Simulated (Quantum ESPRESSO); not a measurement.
The O K edge of atom 3 in RbHO (P2_1/m), with 1 H at 0.97 Å, 1 Rb at 2.78 Å, 4 Rb at 2.91 to 3.02 Å and 1 Rb at 3.31 Å (7-fold, site symmetry m), was computed in 2 ways: full core hole (charged cell) and no core hole. Program and functional: Quantum ESPRESSO XSpectra, PBEsol, Lorentzian half width 0.3 eV up to 4 eV, rising linearly to 2.5 eV at 25 eV; cells of 6 and 12 atoms (the run without a hole in the smaller).

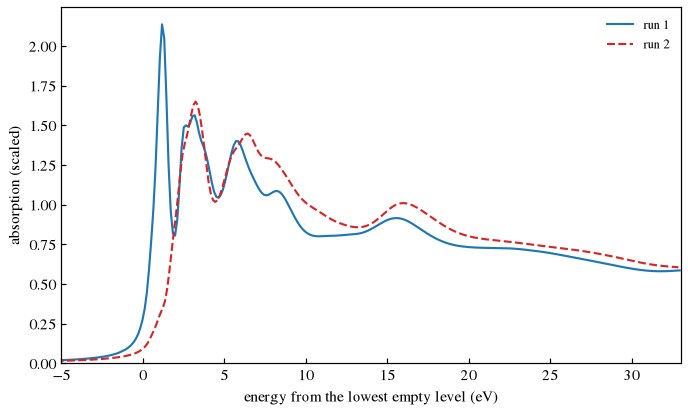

Each run is counted from its own lowest empty level or Fermi level and scaled to a mean of 1 over its first 20 eV. (XSpectra's own axis starts at xe0, in the gap; it has been shifted.)

Question: Which run is which?

Run 1: full core hole (charged cell) (area from −2 to 6 eV 7.7, main maxima 1.2 eV (2.14), 3.2 eV (1.56), 5.7 eV (1.40) and 15.6 eV (0.92)). Run 2: no core hole (area from −2 to 6 eV 6.0, main maxima 3.2 eV (1.65), 6.4 eV (1.45) and 15.9 eV (1.01)). With each curve scaled to its own mean, the area from −2 to 6 eV with the hole is 7.7 against 6.0, and the centre of weight from −1 to 20 eV moves by -0.9 eV: the hole pulls the absorber's empty states down.

Wall times in the study that this comes from, which may hold more runs than are used here (PBEsol, RbHO, cutoff 50 Ry), on shared hosts:

| program | run | atoms | k-mesh | core hole | hardware | wall time |
| --- | --- | --- | --- | --- | --- | --- |
| Quantum ESPRESSO's pw.x | SCF | 6 | 7×7×5 | – | 4 MPI ranks of Intel Xeon Platinum 8259CL at 2.50GHz (Skylake/Cascade Lake) | 52 s |
| Quantum ESPRESSO's xspectra.x | a stored spectrum broadened anew | 6 | 6×6×4 | – | 1 thread of Intel Xeon Platinum 8259CL at 2.50GHz (Skylake/Cascade Lake) | 8.6 s |
| Quantum ESPRESSO's pw.x | SCF | 12 | 3×3×3 | FCH | 4 MPI ranks of Intel Xeon Platinum 8259CL at 2.50GHz (Skylake/Cascade Lake) | 53 s |
| Quantum ESPRESSO's xspectra.x | a stored spectrum broadened anew | 12 | 4×4×4 | FCH | 1 thread of Intel Xeon Platinum 8259CL at 2.50GHz (Skylake/Cascade Lake) | 4.7 s |

Each time is that of one step. Some steps read the files of earlier runs, which need not all be listed here.

[Hosts, paths, dates, database ids (printed as entryN), source tags and the programs' standing remarks are cut or masked in the printed files.]

[Lists of maxima count a maximum above −3 eV only where it reaches 4 % of the highest in the window and stands out from its surroundings by 2 % of it (1.5 % where it reaches 55 %); shoulders and weaker maxima are passed over, and of the rest the first, up to two pre-edge ones and the few strongest are named.]

[This study's Quantum ESPRESSO runs used version 7.5.]
